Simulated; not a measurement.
# CHB (singlet): trial inputs and their diagnosis at distance B1–C2 = 2.530 Å

1 input is run for CHB (singlet) as typed; the log has to tell whether the result can be used and what must change.

Computed with an electronic-structure code, Gaussian basis. Level: the settings change from run to run.

20 further runs of the same task are left out: 17 that didn't finish, 3 set aside as unsound or not needed.

### 1 What is computed

The geometry derives from a PBE0/def2-TZVP stationary point (not a proven minimum). One bond is set to the value named and the two fragments are kept rigid.

3 atoms, charge 0, spin multiplicity 1.

Atoms are counted from 1 here; the program's logs count them from 0.

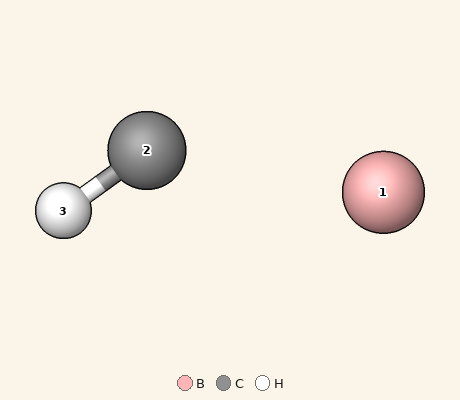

The structure; boron pink, carbon grey, hydrogen white; atoms are numbered from 1 in the order of the file.

### 2 Try 1

The input, in.yaml:

```yaml
crystal:
  periodic: [false, false, false]
  atoms:
    - {symbol: B, position_ang: [0.000000, 0.177478, 1.403294]}
    - {symbol: C, position_ang: [0.000000, -0.198242, -1.098652]}
    - {symbol: H, position_ang: [0.000000, 0.458664, -1.959869]}
basis:
  gaussian: {orbitals: 6-31G}
correlation: {method: fic_mrcisd_q, electrons: valence, active_space: {window: {electrons: 2, orbitals: 2}, states: [{multiplicity: 1, irrep: Sigma, weights: [1]}]}}
scf: {lower_state_search: off}
```

Launch:

```console
> dft run in.yaml --threads 1 --pin off --events-out ev --progress --plain --max-ram 2393MiB
```

What it wrote:

```text
Functional definition: HF
  name "HF"
  cite "Fock, Z. Phys. 61, 126 (1930) doi:10.1007/BF01340294"
  parent pbe
  exchange = exact_x
  correlation = 0
these checks for a lower state are left out or cut short: stability, starts, cluster_reference, orbital_swaps, neighbouring_geometries, increment
the irreps are read with x along [0.000, 1.000, 0.000], y along [0.000, 0.000, 1.000] and z along [1.000, 0.000, 0.000] of the geometry given
450 factors; integrals over basis functions are off by at most 1.5e-7 eV
mean field evaluation 1: about -1705.4513 eV, gradient 1.5e1 eV
mean field evaluation 2: about -1705.4511 eV, gradient 1.5e1 eV
mean field evaluation 4: about -1706.9806 eV, gradient 2.0e0 eV
mean field evaluation 8: about -1707.0286 eV, gradient 3.5e-3 eV
mean field -1707.02857441 eV, -62.7321430440 hartree, gradient 1.8e-6 eV, S^2 0.000000; 0 other end points of the search recorded, 0 dependent functions left out
reference -1707.02857441 eV, -62.7321430440 hartree; 6, 6 occupied and 14, 14 virtual orbitals, 450 factors
Error: the irrep Sigma is not accepted for these orbitals, which take A', A'', or 1 to 2
```

Wall time 0.12 s (1 thread of Arm Neoverse V1, shared host).

Diagnosis: The run stopped with an error. The symmetry label isn't in the molecule's group. To mend it, name an irrep that the log lists.

### 3 How the runs ended

| try | level | ended | cause | time |
| --- | --- | --- | --- | --- |
| 1 | MRCISD+Q(2,2)/6-31G | stopped by an error | the symmetry label isn't in the molecule's group | 0.12 s |

1 stopped by an error.
